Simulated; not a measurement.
# Elastic response of ThTi2O6 (C2/m) (72 atoms), part 3 of 3

How stiff is ThTi2O6 (C2/m) (72 atoms), and how do its levels respond to strain?

Kohn-Sham DFT, r2SCAN, PAW (set soft_2), plane waves.

The cell: 8 Th, 16 Ti and 48 O. The Brillouin zone is sampled at Γ only. No spin–orbit coupling is included.

So far. Step 9 (Stretched by 1 % along x): The relaxation converged after 3 steps, 0.0232 eV below its start, with a largest force component of 0.015 eV/Å. Step 9 (Stretched by 1 % along x): Stretched by 1 % along x: the energy stands 0.0734 eV above that of the reference, at a pressure of -1.53 GPa.

**10. Compressed by 1 % along x**

The relaxed cell is strained along x alone, which gives the stiffness along x and its coupling to y and z.

The input, input.yaml:

```yaml
crystal:
  lattice:
    - [9.83751, -0.00067, -0.04569]
    - [-0.00051, 7.57648, 9.0e-05]
    - [-6.85532, 0.0006, 12.33767]
  atoms:
    [... the 72 atom lines of step 4 ...]
kpoints:
  mp_grid: { grid: [1, 1, 1] }
hamiltonian:
  xc: r2scan
scf:
  occupations: { method: fixed }
output:
  forces: true
  eigenvalues: true
  stress: true
relax:
  f_tol: 0.05
  max_steps: 70
```

Command:

```bash
> dft run input.yaml --threads 4 --pin off --max-ram 8192MiB --backend cpu --events-out ev --progress --plain --runs-dir out
```

Numbers of over 12 decimals in the logs are rounded to 6 here.

Log:

```text
[...]
Crystal: 72 atoms, lattice volume = 917.199 Å³
Basis set: ecut = 500 eV, 23259 PW (Γ), exchange–correlation on 288×240×432 points (64 copies of the dense FFT grid, shifted against one another)
Bands: 360, of which v1, the nominal top of the filled ones, is band 288 counted from 1 (287 counted from 0)
Symmetry: 1 space group operations
[...]
k-points: 1
[...]
SCF iter   1: F=—  HF=-173453.467698 eV  |F-HF|=—  |Δ(HF+E_count)|=         —  Δρ=1.98e-2  dr2=4.32e0  dr2_τ=4.38e0  ethr=1.77e-3  ⟨swp⟩=3.0  Hψ=1179  notcnv=0  defer=68
[...]
SCF iter   6: F=—  HF=-173454.624094 eV  |F-HF|=—  |Δ(HF+E_count)|=   7.66e-5  Δρ=1.29e-4  dr2=2.04e-4  dr2_τ=2.05e-5  ethr=1.69e-7  ⟨swp⟩=2.0  Hψ=482  notcnv=0  defer=70
SCF iter   7: F=-173454.624104 eV  HF=-173454.624102 eV  |F-HF|=1.33e-6  |Δ(HF+E_count)|=   8.63e-6  Δρ=3.88e-5  dr2=2.57e-5  dr2_τ=7.10e-7  ethr=1.09e-8  ⟨swp⟩=14.0  Hψ=1968  notcnv=0
SCF 1 converged in 7 iterations: F = -173454.624104 eV  dr2 = 2.57e-5
[...]
relax step   1: F+E_penalty+E_count = -173454.62410383 eV  Δ(F+E_penalty+E_count) = +0.000e0 eV  max|allowed force component| = 2.469e-1 eV/Å  Δτ_max = 0.0000 Å  (7 SCF iters, dr2 threshold 6.25e-5 eV, accepted)
[...]
relax step   2: F+E_penalty+E_count = -173454.64614979 eV  Δ(F+E_penalty+E_count) = -2.205e-2 eV  max|allowed force component| = 1.044e-1 eV/Å  Δτ_max = 0.0135 Å  (7 SCF iters, dr2 threshold 3.81e-6 eV, accepted)
[...]
relax step   3: F+E_penalty+E_count = -173454.65098061 eV  Δ(F+E_penalty+E_count) = -4.831e-3 eV  max|allowed force component| = 1.555e-2 eV/Å  Δτ_max = 0.0051 Å  (7 SCF iters, accepted)
[...]
SCF iter   2: F=-173454.650981 eV  HF=-173454.650981 eV  |F-HF|=7.42e-9  |Δ(HF+E_count)|=   1.39e-8  Δρ=1.52e-6  dr2=2.14e-8  dr2_τ=1.12e-9  ethr=7.53e-12  ⟨swp⟩=3.0  Hψ=653  notcnv=0
SCF 4 converged in 2 iterations: F = -173454.650981 eV  dr2 = 2.14e-8
SCF converged after 2 iterations
Free energy (F): -173454.650981 eV
[...]
Internal energy: -173454.650981 eV  (E = F + TS)
E sigma→0 (E₀):  -173454.650981 eV
Fermi energy:    8.154459 eV
[...]
Σ components = -173454.650981   (vs F -173454.650981, Δ=0.00e0)
--- Forces (eV/Å), atoms counted from 1 ---
  atom   1  Th    -0.00034262     0.00004659     0.00047753
  atom   2  Th     0.00012595    -0.00018271     0.00055731
  atom   3  Ti    -0.01473329     0.00044053    -0.00152106
  atom   4  Ti     0.01510301    -0.00025735     0.00100433
[...]
atom  72  O     -0.00215405    -0.00007762    -0.01130560
  max |Σ_I F_I| component: 4.13e-5 eV/Å
--- Stress (GPa, compression-positive) ---
        2.568159       0.006092       0.206923
        0.006092       1.009351       0.000701
        0.206922       0.000701       1.149135
  P = ⅓ Tr σ = 1.5755 GPa (15.755 kbar)
--- Band table (eV) ---
[...]
--- Relaxed structure (3 steps of the walk, 3 accepted, 0 SCFs on fresh bases) ---
  F+E_penalty+E_count = -173454.65098061 eV   max|allowed force component| = 1.555e-2 eV/Å
  atoms:
    - { symbol: Th, position: [0.999690, 1.4776086317475413e-5, 0.999736] }
    - { symbol: Th, position: [0.499758, 0.250009, 0.999760] }
    - { symbol: Ti, position: [0.824283, 1.000005, 0.195836] }
    - { symbol: Ti, position: [0.175145, 1.2456161097600125e-5, 0.303655] }
[...]
- { symbol: O, position: [0.841832, 0.749995, 0.946377] }
```

Wall time 91 s (4 threads of Arm Neoverse V2, shared host); peak memory 2.8 GiB.

The relaxation converged after 3 steps, 0.0269 eV below its start, with a largest force component of 0.016 eV/Å.

Compressed by 1 % along x: the energy stands 0.0734 eV above that of the reference, at a pressure of 1.58 GPa.

**11. Sheared by 2 % in xy**

A shear of the relaxed cell gives the modulus that volume changes can't reach.

input.yaml, the sections that differ from step 10:

```yaml
crystal:
  lattice:
    - [9.93687, 0.0987, -0.04569]
    - [0.07524, 7.57647, 9.0e-05]
    - [-6.92456, -0.06865, 12.33767]
  atoms:
    [... the 72 atom lines of step 4 ...]
# kpoints, hamiltonian, scf, output, relax: as in step 10
```

Log:

```text
[...]
Crystal: 72 atoms, lattice volume = 926.370 Å³
Basis set: ecut = 500 eV, 23501 PW (Γ), exchange–correlation on 300×240×432 points (64 copies of the dense FFT grid, shifted against one another)
Bands: 360, of which v1, the nominal top of the filled ones, is band 288 counted from 1 (287 counted from 0)
Symmetry: 1 space group operations
[...]
k-points: 1
[...]
SCF iter   1: F=—  HF=-173453.543355 eV  |F-HF|=—  |Δ(HF+E_count)|=         —  Δρ=1.98e-2  dr2=4.41e0  dr2_τ=4.29e0  ethr=1.77e-3  ⟨swp⟩=3.0  Hψ=1185  notcnv=0  defer=68
[...]
SCF iter   6: F=—  HF=-173454.644175 eV  |F-HF|=—  |Δ(HF+E_count)|=   6.90e-5  Δρ=1.28e-4  dr2=2.09e-4  dr2_τ=2.00e-5  ethr=1.77e-7  ⟨swp⟩=2.0  Hψ=482  notcnv=0  defer=70
SCF iter   7: F=-173454.644186 eV  HF=-173454.644185 eV  |F-HF|=8.00e-7  |Δ(HF+E_count)|=   1.01e-5  Δρ=3.84e-5  dr2=2.64e-5  dr2_τ=7.60e-7  ethr=1.09e-8  ⟨swp⟩=14.0  Hψ=1946  notcnv=0
SCF 1 converged in 7 iterations: F = -173454.644186 eV  dr2 = 2.64e-5
[...]
relax step   1: F+E_penalty+E_count = -173454.64418617 eV  Δ(F+E_penalty+E_count) = +0.000e0 eV  max|allowed force component| = 1.304e-1 eV/Å  Δτ_max = 0.0000 Å  (7 SCF iters, dr2 threshold 6.25e-5 eV, accepted)
[...]
relax step   2: F+E_penalty+E_count = -173454.66702756 eV  Δ(F+E_penalty+E_count) = -2.284e-2 eV  max|allowed force component| = 6.685e-2 eV/Å  Δτ_max = 0.0172 Å  (8 SCF iters, accepted)
[...]
relax step   3: F+E_penalty+E_count = -173454.66940690 eV  Δ(F+E_penalty+E_count) = -2.379e-3 eV  max|allowed force component| = 1.144e-2 eV/Å  Δτ_max = 0.0035 Å  (6 SCF iters, accepted)
[...]
SCF iter   2: F=-173454.669407 eV  HF=-173454.669407 eV  |F-HF|=5.94e-9  |Δ(HF+E_count)|=   8.35e-9  Δρ=1.39e-6  dr2=1.63e-8  dr2_τ=1.75e-9  ethr=8.51e-12  ⟨swp⟩=3.0  Hψ=858  notcnv=0
SCF 4 converged in 2 iterations: F = -173454.669407 eV  dr2 = 1.63e-8
SCF converged after 2 iterations
Free energy (F): -173454.669407 eV
[...]
Internal energy: -173454.669407 eV  (E = F + TS)
E sigma→0 (E₀):  -173454.669407 eV
Fermi energy:    7.998022 eV
[...]
Σ components = -173454.669407   (vs F -173454.669407, Δ=0.00e0)
--- Forces (eV/Å), atoms counted from 1 ---
  atom   1  Th     0.00003540     0.00155888     0.00133261
  atom   2  Th     0.00057850     0.00331355     0.00127936
  atom   3  Ti    -0.00081813    -0.00879619     0.00120050
  atom   4  Ti     0.00319324     0.00946368     0.00191489
[...]
atom  72  O     -0.00095586    -0.00076062    -0.00158501
  max |Σ_I F_I| component: 1.30e-4 eV/Å
--- Stress (GPa, compression-positive) ---
        0.000714      -0.965778      -0.002693
       -0.965777       0.008516      -0.446141
       -0.002693      -0.446140      -0.008229
  P = ⅓ Tr σ = 0.0003 GPa (0.003 kbar)
--- Band table (eV) ---
[...]
--- Relaxed structure (3 steps of the walk, 3 accepted, 0 SCFs on fresh bases) ---
  F+E_penalty+E_count = -173454.66940690 eV   max|allowed force component| = 1.144e-2 eV/Å
  atoms:
    - { symbol: Th, position: [0.999672, 1.3785758142469435e-5, 0.999730] }
    - { symbol: Th, position: [0.499794, 0.249994, 0.999783] }
    - { symbol: Ti, position: [0.824955, 0.998812, 0.196153] }
    - { symbol: Ti, position: [0.174454, 0.00120005, 0.303331] }
[...]
- { symbol: O, position: [0.842460, 0.751985, 0.945539] }
```

Elapsed: 95 s, on 4 threads; peak memory 2.8 GiB; 6.1 min of CPU time.

The relaxation converged after 3 steps, 0.0252 eV below its start, with a largest force component of 0.011 eV/Å.

Sheared by 2 % in xy: the energy stands 0.0549 eV above that of the reference, at a pressure of 3.3e-4 GPa.

**12. Pressure against volume**

Atoms are relaxed at each volume, in the scaled cell.

```
volume change (%)  volume (Å³/atom)  energy change (meV/atom)  pressure (GPa)  largest move on relaxing (Å)  bonds  gap (eV)
               -3            12.482                      6.07            5.16                          0.06    160                3.60
             -1.5            12.675                      1.52            2.59                          0.03    160                3.62
               +0            12.868                      0.00            0.00                             -    160                3.60
               +3            13.254                      5.65           -4.58                          0.05    160                3.55
               +5            13.511                     15.20           -7.32                          0.09    160                3.52
```

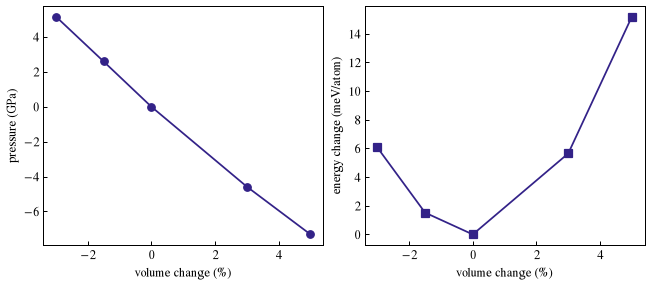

Pressure and energy against volume.

**13. Uniaxial strain and shear**

Stress (GPa, compression positive) less that of the relaxed cell, atoms relaxed:

```
                   strain      xx      yy      zz      xy  energy change (meV/atom)
 stretched by 1 % along x  -2.520  -0.988  -1.069   0.000                      1.02
compressed by 1 % along x   2.572   1.009   1.154  -0.001                      1.02
     sheared by 2 % in xy   0.005   0.008  -0.004  -0.972                      0.76
```

**14. What came out**

The bulk modulus, from the slope of pressure against ln V over the three points nearest the relaxed volume, is 160 GPa; between neighbouring points the slope runs 168, 171, 155 and 142 GPa from the smallest volume up, without a steady fall, so no pressure derivative is given. The gap goes from 3.60 eV at the smallest volume to 3.52 eV at the largest, -1.2 eV per unit of ln V by a straight line, not monotonically (lowest 3.52, highest 3.62 eV), on the run's k-points. In the Cartesian axes of the cell, finite differences give C11 = 255, C12 = 99.9, C13 = 111 and C66 = 48.6 GPa (the shear of 2 % is the engineering strain, εxy = 0.01). The mean of C11, C12 and C13, which equals the bulk modulus in a cubic or isotropic solid, is 155 GPa: it agrees with the bulk modulus within 10 %.

Caveats: Strains are finite and relaxations stop at the force tolerance of the input, which can leave moduli too stiff; they are those of a static cell at zero temperature. Volumes are changed with the cell's shape held, so in an anisotropic solid the modulus lies over the one under free hydrostatic load. The program notes that the SCF threshold of the relaxations is loose for the stress.

The DFT runs together took 15 min of wall time.

[Logs are printed without paths, hosts, clocks, repeated set-up lines and the standing remarks that a program may print on its own settings, such as how far it seeks lower states.]

[Hosts, paths, dates, database ids (printed as entryN), source tags and the programs' standing remarks are cut or masked in the printed files.]
